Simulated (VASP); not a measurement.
# The band structure of ZnS, by element

Wurtzite (ZnS) in the hexagonal space group P6₃mc, a = 3.811 Å and c = 6.234 Å. An LDA calculation by VASP (a plane-wave cutoff of 350 eV and 9 × 9 × 6 k-points). The size of the dots shows how much of each state lies on each element, as shares of the weight projected on atoms.

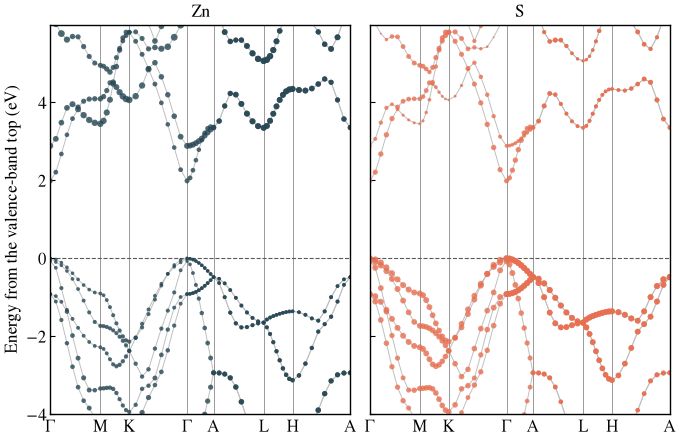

At the valence-band top, at Γ, 76 % of the weight lies on S and 24 % on Zn. At the conduction-band bottom, at Γ, 50 % of the weight lies on Zn and 50 % on S. Both band edges lie at Γ on this path. The smallest gap on the path, 1.99 eV, is a vertical one to within 0.01 eV. LDA as a rule gives too small a gap, so the measured one is probably larger.

The run (VASP, SCF and bands, LDA, ZnS, 4 atoms, k-mesh 9×9×6, cutoff 350 eV) took 16 s on 8 MPI ranks of Intel Xeon Platinum 8259CL at 2.50GHz (Skylake/Cascade Lake), shared host.
